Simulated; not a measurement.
# Relaxation around a Ra interstitial in RaF₂

A Ra interstitial in RaF₂, a crystal with space group Fm3̄m: charge state +2, in a supercell of 49 atoms. The atoms were relaxed with PBEsol.

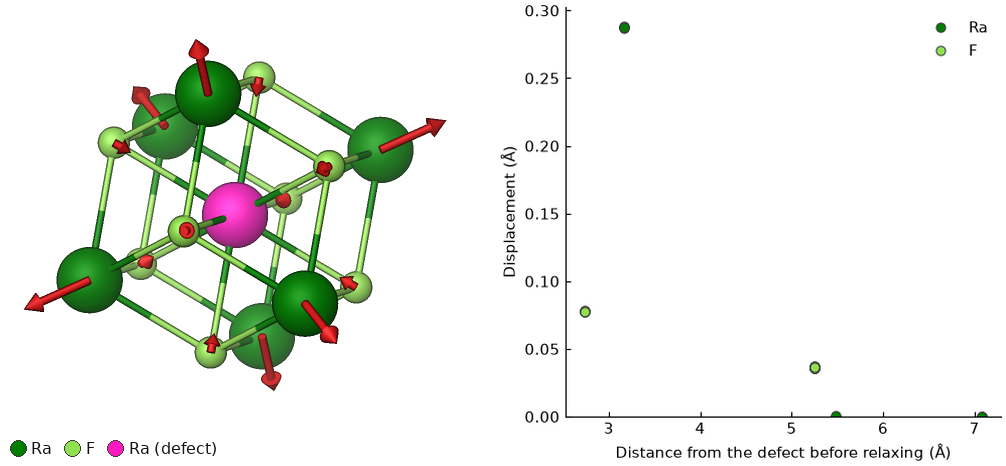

Left: the surroundings of the defect before relaxing, with arrows 5 times as long as the displacements. Right: how far each other atom moves.

The nearest neighbours of the Ra atom are eight F. Their distance from it shrinks from 2.74 to 2.66 Å on average. The largest displacement of another atom is 0.29 Å; beyond 5.5 Å, half the shortest distance between a defect and its periodic image, no atom moves by more than 0.01 Å.

Measured cost: 1.7 min on 4 threads of Arm Neoverse V1, shared host (relaxation of atoms, PBEsol, Ra17F32, 49 atoms, charge +2, k-mesh 1×1×1, cutoff 420 eV).
